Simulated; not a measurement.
**C3H3ClO: inputs that go wrong**

3 inputs were typed for C3H3ClO. Each is run as it stands; the log then has to tell whether the result can be used.

Program: an electronic-structure code, Gaussian basis. Level of theory: the settings change from run to run. These are calculated values, not measurements.

### Step 1. The molecule

An earlier PBE0-D4/def2-TZVP relaxation fixed the geometry.

SMILES `ClC1=CCO1`, 8 atoms, charge 0, spin multiplicity 1.

Atoms are counted from 1 here; the program's logs count them from 0.

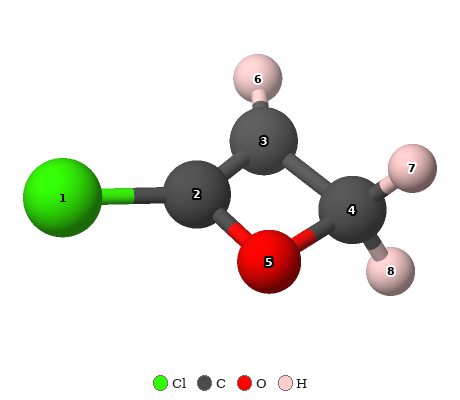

The structure; chlorine green, carbon dark grey, oxygen red, hydrogen pink; atoms are numbered from 1 in the order of the file.

### Step 2. Attempt 1

Contents of in.yaml:

```yaml
crystal:
  periodic: [false, false, false]
  atoms:
    - {symbol: Cl, position_ang: [-0.515728, 0.684224, 2.534304]}
    - {symbol: C, position_ang: [-0.199891, 0.232847, 0.939600]}
    - {symbol: C, position_ang: [0.574679, 0.615754, -0.074853]}
    - {symbol: C, position_ang: [-0.062647, -0.516333, -0.828453]}
    - {symbol: O, position_ang: [-0.853569, -0.822873, 0.371921]}
    - {symbol: H, position_ang: [1.309682, 1.374615, -0.268648]}
    - {symbol: H, position_ang: [0.570059, -1.369281, -1.078481]}
    - {symbol: H, position_ang: [-0.730385, -0.256054, -1.651091]}
basis:
  gaussian: {orbitals: aug-cc-pVDZ, nuclear_model: gaussian, point_charges: [{charge: 0.50, position_ang: [5.732, -0.561, 0.933]}]}
hamiltonian: {xc: {name: PBE0}, dispersion: rvv10}
```

Command:

```console
dft run in.yaml --threads 2 --pin off --events-out ev --progress --plain --max-ram 4352MiB
```

What it wrote:

```text
Error: inconsistent input (hamiltonian.dispersion, hamiltonian.xc): `dispersion: rvv10` has no transferable b for PBE exchange — Sabatini et al. (2013) fitted b=6.3 to rPW86, and the PBE refits of Peng & Perdew (2017) are task-dependent (b=6.6 S22 / b=10.0 layered). Use `xc: {exchange: rpw86, correlation: pbe}` for the original rVV10 or `xc: r2scan` for the r²SCAN+rVV10 pairing
```

Wall time 0.1 s (2 threads of Intel Xeon at 2.50GHz, shared host).

**Diagnosis.** Refused before any calculation. The dispersion term doesn't go with the functional. Fix: leave the dispersion key out, or pick one that has parameters for this functional.

### Step 3. Attempt 2

Contents of in.yaml:

```yaml
crystal:
  periodic: [false, false, false]
  atoms:
    - {symbol: Cl, position_ang: [-0.515728, 0.684224, 2.534304]}
    - {symbol: C, position_ang: [-0.199891, 0.232847, 0.939600]}
    - {symbol: C, position_ang: [0.574679, 0.615754, -0.074853]}
    - {symbol: C, position_ang: [-0.062647, -0.516333, -0.828453]}
    - {symbol: O, position_ang: [-0.853569, -0.822873, 0.371921]}
    - {symbol: H, position_ang: [1.309682, 1.374615, -0.268648]}
    - {symbol: H, position_ang: [0.570059, -1.369281, -1.078481]}
    - {symbol: H, position_ang: [-0.730385, -0.256054, -1.651091]}
basis:
  gaussian: {orbitals: "6-311G**"}
hamiltonian: {xc: {name: wPBEh}}
```

The command is unchanged.

What it wrote:

```text
Error: <dir> can't be read: No such file or directory (os error 2)
```

Wall time 0.05 s (2 threads of Intel Xeon at 2.50GHz, shared host).

Diagnosis: The program refused the input before any cycle. The line that matters: «<dir> can't be read: No such file or directory (os error 2)» The basis set isn't in the library under that name. Remedy: name a listed orbital basis.

### Step 4. Attempt 3

Contents of in.yaml:

```yaml
crystal:
  periodic: [false, false, false]
  atoms:
    - {symbol: Cl, position_ang: [-0.515728, 0.684224, 2.534304]}
    - {symbol: C, position_ang: [-0.199891, 0.232847, 0.939600]}
    - {symbol: C, position_ang: [0.574679, 0.615754, -0.074853]}
    - {symbol: C, position_ang: [-0.062647, -0.516333, -0.828453]}
    - {symbol: O, position_ang: [-0.853569, -0.822873, 0.371921]}
    - {symbol: H, position_ang: [1.309682, 1.374615, -0.268648]}
    - {symbol: H, position_ang: [0.570059, -1.369281, -1.078481]}
    - {symbol: H, position_ang: [-0.730385, -0.256054, -1.651091]}
basis:
  gaussian: {orbitals: "6-31++G**"}
magnetization: {spin_polarized: true, initial_magnetization: 1}
hamiltonian: {xc: {name: SPW92}}
output: {forces: true}
```

Launched as before.

What it wrote:

```text
Error: a molecule whose nuclei and cores have a total charge of 46 cannot have a net charge of 0 together with 1 unpaired electrons
```

It took 0.11 s on 2 threads of Intel Xeon at 2.50GHz, shared host.

**Diagnosis.** Refused before any calculation. The number of unpaired electrons doesn't fit the electron count. To mend it, make charge and initial_magnetization agree: an even electron count takes an even number of unpaired electrons.

### Step 5. Summary

| attempt | level | ended | cause | time |
| --- | --- | --- | --- | --- |
| 1 | PBE0/aug-cc-pVDZ | refused | the dispersion term doesn't go with the functional | 0.1 s |
| 2 | wPBEh/6-311G** | refused | the basis set isn't in the library under that name | 0.05 s |
| 3 | SPW92/6-31++G** | refused | the number of unpaired electrons doesn't fit the electron count | 0.11 s |

3 refused. A refusal costs no computing time.
